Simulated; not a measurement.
# Preparing ThTi2O6 (C2/m) as a host crystal, part 2 of 3

Aim: the runs on the perfect crystal ThTi2O6 (C2/m) that a defect calculation needs first.

Plane-wave PAW DFT, r2SCAN; single point of the host's primitive cell on a dense mesh (the session's first sound run).

So far: Starting point; Primitive cell on a dense mesh; Self-consistent run.

## 4. Defect free supercell relaxed from its symmetric sites

This cell, the one that will hold the defects, is built from the relaxed host. Its coarser k-points can move the atoms a little, so it is relaxed from the symmetric sites, as the reference for the test of stability.

This step: plane-wave PAW DFT, r2SCAN; relaxation of the defect-free supercell from its symmetric sites.

pristine.symmetric/input.yaml reads:

```yaml
crystal:
  lattice:
    - [-3.4296274604, 3.8225169479, 6.1590531717]
    - [6.4219120264, 0.0, 6.1655843194]
    - [9.8515394868, 3.8225169479, 0.0065311477]
  atoms:
    - { symbol: Th, position: [0.0, 0.0, 0.0] }
    - { symbol: Th, position: [0.0, 0.0, 0.5] }
    - { symbol: Th, position: [0.5, 0.5, 0.0] }
    - { symbol: Th, position: [0.5, 0.5, 0.5] }
    - { symbol: Ti, position: [0.2148467566, 0.391271501, 0.2851532434] }
    - { symbol: Ti, position: [0.2148467566, 0.391271501, 0.7851532434] }
    - { symbol: Ti, position: [0.7148467566, 0.891271501, 0.2851532434] }
    - { symbol: Ti, position: [0.7148467566, 0.891271501, 0.7851532434] }
    - { symbol: Ti, position: [0.2851532434, 0.108728499, 0.2148467566] }
    - { symbol: Ti, position: [0.2851532434, 0.108728499, 0.7148467566] }
    - { symbol: Ti, position: [0.7851532434, 0.608728499, 0.2148467566] }
    - { symbol: Ti, position: [0.7851532434, 0.608728499, 0.7148467566] }
    - { symbol: O, position: [0.4367765684, 0.1576102576, 0.0632234316] }
    - { symbol: O, position: [0.4367765684, 0.1576102576, 0.5632234316] }
    - { symbol: O, position: [0.9367765684, 0.6576102576, 0.0632234316] }
    - { symbol: O, position: [0.9367765684, 0.6576102576, 0.5632234316] }
    - { symbol: O, position: [0.0632234316, 0.3423897424, 0.4367765684] }
    - { symbol: O, position: [0.0632234316, 0.3423897424, 0.9367765684] }
    - { symbol: O, position: [0.5632234316, 0.8423897424, 0.4367765684] }
    - { symbol: O, position: [0.5632234316, 0.8423897424, 0.9367765684] }
    - { symbol: O, position: [0.2729736931, 0.6169124085, 0.2270263069] }
    - { symbol: O, position: [0.2729736931, 0.6169124085, 0.7270263069] }
    - { symbol: O, position: [0.7729736931, 0.1169124085, 0.2270263069] }
    - { symbol: O, position: [0.7729736931, 0.1169124085, 0.7270263069] }
    - { symbol: O, position: [0.1678731463, 0.1441957733, 0.3321268537] }
    - { symbol: O, position: [0.1678731463, 0.1441957733, 0.8321268537] }
    - { symbol: O, position: [0.6678731463, 0.6441957733, 0.3321268537] }
    - { symbol: O, position: [0.6678731463, 0.6441957733, 0.8321268537] }
    - { symbol: O, position: [0.3321268537, 0.3558042267, 0.1678731463] }
    - { symbol: O, position: [0.3321268537, 0.3558042267, 0.6678731463] }
    - { symbol: O, position: [0.8321268537, 0.8558042267, 0.1678731463] }
    - { symbol: O, position: [0.8321268537, 0.8558042267, 0.6678731463] }
    - { symbol: O, position: [0.2270263069, 0.8830875915, 0.2729736931] }
    - { symbol: O, position: [0.2270263069, 0.8830875915, 0.7729736931] }
    - { symbol: O, position: [0.7270263069, 0.3830875915, 0.2729736931] }
    - { symbol: O, position: [0.7270263069, 0.3830875915, 0.7729736931] }
basis:
  ecutwfc: 500
  xc_grid: 2
hamiltonian:
  xc: r2scan
kpoints:
  mp_grid: { grid: [1, 1, 1] }
scf:
  occupations: { method: fermi_dirac, width: 0.01 }
  max_iter: 80
output:
  forces: true
relax:
  f_tol: 0.01
  max_steps: 60
  escape_saddle: false
checkpoint:
  write: "../pristine.symmetric.run"
  compress: false
  write_wavefunctions: false
  write_every: 100000
```

Command:

```
$ dft run input.yaml --threads 4 --pin off --max-ram 7536MiB --backend cpu --events-out ev --progress --plain --runs-dir out
```

Numbers of over 12 decimals in the logs are rounded to 6 here.

The program printed:

```text
[... repeated set-up lines and file paths are left out, and long positions are rounded to six places ...]
[...]
Crystal: 36 atoms, lattice volume = 464.043 Å³
Basis set: ecut = 500 eV, 11805 PW (Γ), exchange–correlation on 120×144×160 points (8 copies of the dense FFT grid, shifted against one another)
Bands: 180, of which v1, the nominal top of the filled ones, is band 144 counted from 1 (143 counted from 0)
Symmetry: 16 space group operations
[...]
k-points: 1
[...]
SCF iter   1: F=—  HF=-86726.585603 eV  |F-HF|=—  |Δ(HF+E_count)|=         —  Δρ=2.04e-2  dr2=2.33e0  dr2_τ=2.17e0  ethr=1.77e-3  ⟨swp⟩=5.0  Hψ=688  notcnv=0  defer=7
[...]
SCF iter   8: F=-86727.108579 eV  HF=-86727.108579 eV  |F-HF|=1.20e-7  |Δ(HF+E_count)|=   2.24e-6  Δρ=1.45e-5  dr2=1.07e-6  dr2_τ=8.53e-8  ethr=8.68e-10  ⟨swp⟩=4.0  Hψ=590  notcnv=0
SCF 1 converged in 8 iterations: F = -86727.108579 eV  dr2 = 1.07e-6
[...]
relax step   1: F+E_penalty+E_count = -86727.10857862 eV  Δ(F+E_penalty+E_count) = +0.000e0 eV  max|allowed force component| = 1.398e-1 eV/Å  Δτ_max = 0.0000 Å  (8 SCF iters, dr2 threshold 2.50e-6 eV, accepted)
[... the SCF cycles and remarks between the steps are left out from here to the last step ...]
relax step   2: F+E_penalty+E_count = -86727.13243079 eV  Δ(F+E_penalty+E_count) = -2.385e-2 eV  max|allowed force component| = 6.582e-2 eV/Å  Δτ_max = 0.0163 Å  (7 SCF iters, dr2 threshold 1.22e-6 eV, accepted)
relax step   3: F+E_penalty+E_count = -86727.13671416 eV  Δ(F+E_penalty+E_count) = -4.283e-3 eV  max|allowed force component| = 3.601e-2 eV/Å  Δτ_max = 0.0116 Å  (7 SCF iters, dr2 threshold 2.71e-7 eV, accepted)
relax step   4: F+E_penalty+E_count = -86727.13710672 eV  Δ(F+E_penalty+E_count) = -3.926e-4 eV  max|allowed force component| = 1.894e-2 eV/Å  Δτ_max = 0.0020 Å  (5 SCF iters, dr2 threshold 2.88e-7 eV, accepted)
relax step   5: F+E_penalty+E_count = -86727.13730137 eV  Δ(F+E_penalty+E_count) = -1.946e-4 eV  max|allowed force component| = 1.315e-2 eV/Å  Δτ_max = 0.0008 Å  (5 SCF iters, accepted)
SCF iter   1: F=—  HF=-86727.137209 eV  |F-HF|=—  |Δ(HF+E_count)|=         —  Δρ=1.52e-4  dr2=6.87e-5  dr2_τ=9.66e-4  ethr=2.04e-7  ⟨swp⟩=2.0  Hψ=330  notcnv=0  defer=18
[...]
SCF iter   5: F=-86727.137347 eV  HF=-86727.137347 eV  |F-HF|=2.23e-8  |Δ(HF+E_count)|=   1.27e-7  Δρ=4.29e-6  dr2=7.61e-8  dr2_τ=5.13e-9  ethr=3.47e-11  ⟨swp⟩=4.0  Hψ=594  notcnv=0
SCF 6 converged in 5 iterations: F = -86727.137347 eV  dr2 = 7.61e-8
relax step   6: F+E_penalty+E_count = -86727.13734681 eV  Δ(F+E_penalty+E_count) = -4.544e-5 eV  max|allowed force component| = 6.781e-3 eV/Å  Δτ_max = 0.0012 Å  (5 SCF iters, accepted)
iter 1 solved again at ethr=2.64e-11 eV; its pass at ethr=3.10e-3 eV (dr2=7.61e-8 eV) is discarded
[...]
SCF iter   2: F=-86727.137347 eV  HF=-86727.137347 eV  |F-HF|=1.10e-8  |Δ(HF+E_count)|=   1.65e-8  Δρ=2.59e-6  dr2=3.68e-8  dr2_τ=1.70e-9  ethr=2.64e-11  ⟨swp⟩=3.0  Hψ=400  notcnv=0
SCF 7 converged in 2 iterations: F = -86727.137347 eV  dr2 = 3.68e-8
SCF converged after 2 iterations
Free energy (F): -86727.137347 eV
[...]
Internal energy: -86727.137347 eV  (E = F + TS)
E sigma→0 (E₀):  -86727.137347 eV
Fermi energy:    9.898501 eV
[...]
--- Forces (eV/Å), atoms counted from 1 ---
  atom   1  Th     0.00000000     0.00000000     0.00000000
  atom   2  Th     0.00000000     0.00000000     0.00000000
  atom   3  Th     0.00000000    -0.00000000     0.00000000
  atom   4  Th     0.00000000    -0.00000000     0.00000000
  atom   5  Ti     0.00057880    -0.00000000    -0.00678543
  atom   6  Ti     0.00057880    -0.00000000    -0.00678543
  atom   7  Ti     0.00057880    -0.00000000    -0.00678543
  atom   8  Ti     0.00057880    -0.00000000    -0.00678543
  atom   9  Ti    -0.00057880     0.00000000     0.00678543
  atom  10  Ti    -0.00057880     0.00000000     0.00678543
  atom  11  Ti    -0.00057880     0.00000000     0.00678543
  atom  12  Ti    -0.00057880     0.00000000     0.00678543
  atom  13  O     -0.00154474     0.00000000     0.00219948
  atom  14  O     -0.00154474     0.00000000     0.00219948
  atom  15  O     -0.00154474     0.00000000     0.00219948
  atom  16  O     -0.00154474     0.00000000     0.00219948
  atom  17  O      0.00154474    -0.00000000    -0.00219948
  atom  18  O      0.00154474    -0.00000000    -0.00219948
  atom  19  O      0.00154474    -0.00000000    -0.00219948
  atom  20  O      0.00154474    -0.00000000    -0.00219948
  atom  21  O     -0.00111107     0.00000000     0.00454782
  atom  22  O     -0.00111107     0.00000000     0.00454782
  atom  23  O     -0.00111107     0.00000000     0.00454782
  atom  24  O     -0.00111107     0.00000000     0.00454782
  atom  25  O     -0.00029275    -0.00000000    -0.00100934
  atom  26  O     -0.00029275    -0.00000000    -0.00100934
  atom  27  O     -0.00029275    -0.00000000    -0.00100934
  atom  28  O     -0.00029275    -0.00000000    -0.00100934
  atom  29  O      0.00029275     0.00000000     0.00100934
  atom  30  O      0.00029275     0.00000000     0.00100934
  atom  31  O      0.00029275     0.00000000     0.00100934
  atom  32  O      0.00029275     0.00000000     0.00100934
  atom  33  O      0.00111107    -0.00000000    -0.00454782
  atom  34  O      0.00111107    -0.00000000    -0.00454782
  atom  35  O      0.00111107    -0.00000000    -0.00454782
  atom  36  O      0.00111107    -0.00000000    -0.00454782
  max |Σ_I F_I| component: 1.73e-18 eV/Å
--- Relaxed structure (6 steps of the walk, 6 accepted, 0 SCFs on fresh bases) ---
  F+E_penalty+E_count = -86727.13734681 eV   max|allowed force component| = 6.781e-3 eV/Å
  atoms:
    - { symbol: Th, position: [0, -1.0372349827410613e-19, 0] }
    - { symbol: Th, position: [-3.344763702117781e-17, -1.9244588561617704e-17, 0.500000] }
    - { symbol: Th, position: [0.500000, 0.500000, 5.551115123125783e-17] }
    - { symbol: Th, position: [0.5, 0.500000, 0.5] }
    - { symbol: Ti, position: [0.215761, 0.392474, 0.284239] }
    - { symbol: Ti, position: [0.215761, 0.392474, 0.784239] }
    - { symbol: Ti, position: [0.715761, 0.892474, 0.284239] }
    - { symbol: Ti, position: [0.715761, 0.892474, 0.784239] }
    - { symbol: Ti, position: [0.284239, 0.107526, 0.215761] }
    - { symbol: Ti, position: [0.284239, 0.107526, 0.715761] }
    - { symbol: Ti, position: [0.784239, 0.607526, 0.215761] }
    - { symbol: Ti, position: [0.784239, 0.607526, 0.715761] }
    - { symbol: O, position: [0.437103, 0.161021, 0.062897] }
    - { symbol: O, position: [0.437103, 0.161021, 0.562897] }
    - { symbol: O, position: [0.937103, 0.661021, 0.062897] }
    - { symbol: O, position: [0.937103, 0.661021, 0.562897] }
    - { symbol: O, position: [0.062897, 0.338979, 0.437103] }
    - { symbol: O, position: [0.062897, 0.338979, 0.937103] }
    - { symbol: O, position: [0.562897, 0.838979, 0.437103] }
    - { symbol: O, position: [0.562897, 0.838979, 0.937103] }
    - { symbol: O, position: [0.274516, 0.617517, 0.225484] }
    - { symbol: O, position: [0.274516, 0.617517, 0.725484] }
    - { symbol: O, position: [0.774516, 0.117517, 0.225484] }
    - { symbol: O, position: [0.774516, 0.117517, 0.725484] }
    - { symbol: O, position: [0.167729, 0.145120, 0.332271] }
    - { symbol: O, position: [0.167729, 0.145120, 0.832271] }
    - { symbol: O, position: [0.667729, 0.645120, 0.332271] }
    - { symbol: O, position: [0.667729, 0.645120, 0.832271] }
    - { symbol: O, position: [0.332271, 0.354880, 0.167729] }
    - { symbol: O, position: [0.332271, 0.354880, 0.667729] }
    - { symbol: O, position: [0.832271, 0.854880, 0.167729] }
    - { symbol: O, position: [0.832271, 0.854880, 0.667729] }
    - { symbol: O, position: [0.225484, 0.882483, 0.274516] }
    - { symbol: O, position: [0.225484, 0.882483, 0.774516] }
    - { symbol: O, position: [0.725484, 0.382483, 0.274516] }
    - { symbol: O, position: [0.725484, 0.382483, 0.774516] }
```

Wall time 23 s (4 threads of Arm Neoverse V1, shared host); peak memory 0.89 GiB; 86 s of CPU time.

Step by step:

```csv
step,energy less that of the first step (eV),largest force component (eV/Å)
1,0.0000,0.1398
2,-0.0239,0.0658
3,-0.0281,0.0360
4,-0.0285,0.0189
5,-0.0287,0.0131
6,-0.0288,0.0068
```

The run keeps the 16 symmetry operations that it works with, so distortions that break them were not tested.

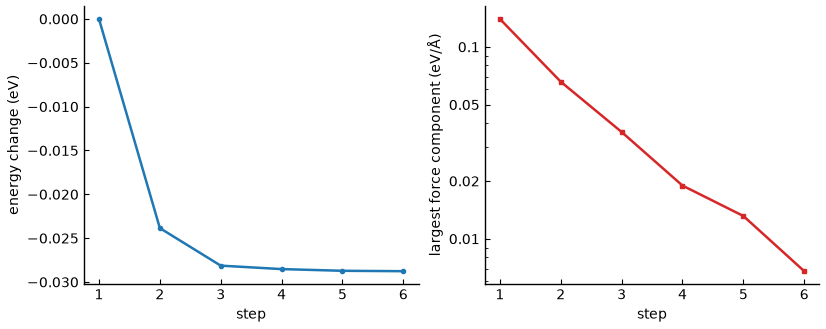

Energy and largest force along the relaxation.

The atoms that moved most (Å):

```csv
atom,dx,dy,dz,length
O17,-0.018,0.000,-0.023,0.029
O18,-0.018,0.000,-0.023,0.029
O16,0.018,0.000,0.023,0.029
O19,-0.018,0.000,-0.023,0.029
O14,0.018,0.000,0.023,0.029
O13,0.018,0.000,0.023,0.029
O20,-0.018,0.000,-0.023,0.029
O15,0.018,0.000,0.023,0.029
```

The relaxed structure:

```xyz
36
Lattice="-3.4296 3.8225 6.1591 6.4219 0.0000 6.1656 9.8515 3.8225 0.0065" Properties=species:S:1:pos:R:3 pbc="T T T"
Th    0.0000    0.0000    0.0000
Th    4.9258    1.9113    0.0033
Th    1.4961    1.9113    6.1623
Th    6.4219    3.8225    6.1656
Ti    4.5806    1.9113    3.7506
Ti    9.5064    3.8225    3.7538
Ti    6.0768    3.8225    9.9129
Ti   11.0026    5.7338    9.9162
Ti    1.8413    1.9113    2.4150
Ti    6.7670    3.8225    2.4183
Ti    3.3374    3.8225    8.5773
Ti    8.2632    5.7338    8.5806
O     0.1546    1.9113    3.6853
O     5.0804    3.8225    3.6886
O     1.6507    3.8225    9.8477
O     6.5765    5.7338    9.8509
O     6.2673    1.9113    2.4802
O    11.1931    3.8225    2.4835
O     7.7635    3.8225    8.6426
O    12.6892    5.7338    8.6458
O     5.2455    1.9113    5.4996
O    10.1713    3.8225    5.5029
O     0.3198    3.8225    5.4963
O     5.2455    5.7338    5.4996
O     3.6301    1.9113    1.9300
O     8.5558    3.8225    1.9332
O     5.1262    3.8225    8.0923
O    10.0520    5.7338    8.0956
O     2.7918    1.9113    4.2356
O     7.7176    3.8225    4.2389
O     4.2880    3.8225   10.3979
O     9.2137    5.7338   10.4012
O     7.5983    1.9113    6.8316
O    12.5241    3.8225    6.8348
O     2.6725    3.8225    6.8283
O     7.5983    5.7338    6.8316
```

The relaxation ends 0.8 meV an atom lower, with a largest force component of 0.0068 eV/Å.

[end of part 2 of 3]

[Logs are printed without paths, hosts, clocks, repeated set-up lines and the standing remarks that a program may print on its own settings, such as how far it seeks lower states.]

[Hosts, paths, dates, database ids (printed as entryN), source tags and the programs' standing remarks are cut or masked in the printed files.]

[Runs of the host that timed out are not shown.]

[For some hosts the program warned that the k-mesh of the response run may be too coarse for force constants and the static dielectric constant; such warnings are not always shown.]
